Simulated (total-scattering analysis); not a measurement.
# G(r) of amorphous Si

The sample is amorphous Si at 300 K, 500 atoms in a periodic box. The method: classical molecular dynamics, modified Tersoff potential (Kumagai, Izumi, Hara and Sakai, Comput. Mater. Sci. 39, 457 (2007)). The density is 2.45 g/cm³. All curves are averages over 8.0 ps. How it was made: 500 atoms placed at random at 2.4 g/cm³, melted at 2600 K for 8 ps, cooled at 100 K/ps. So fast a quench leaves no time for crystals. In real amorphous material nearly every atom has four neighbours; what goes beyond that here comes from the fast quench and the potential.

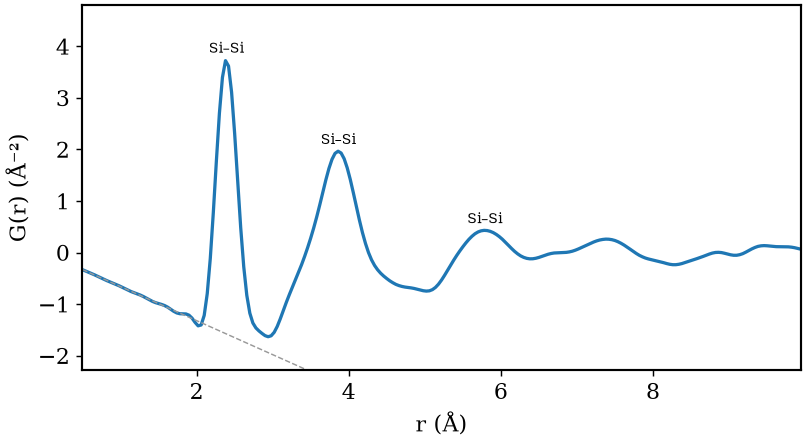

The first peak marks the nearest neighbours, whose g(r) is highest at 2.37 Å; up to the first minimum of g(r), at 2.94 Å, there are 4.5 of them. Further peaks are lower, because the order fades with distance. The dashed line is −4πρ₀r, with 0.0525 atoms per Å³; G(r) runs along it at small r, where there are no pairs. The curve includes the broadening of a measurement up to Q = 20 Å⁻¹ with a Lorch window.

Measured cost: 2.2 min on 1 thread of Arm Neoverse V1, shared host (LAMMPS, dynamics of 45102 steps in all, Si, 500 atoms).
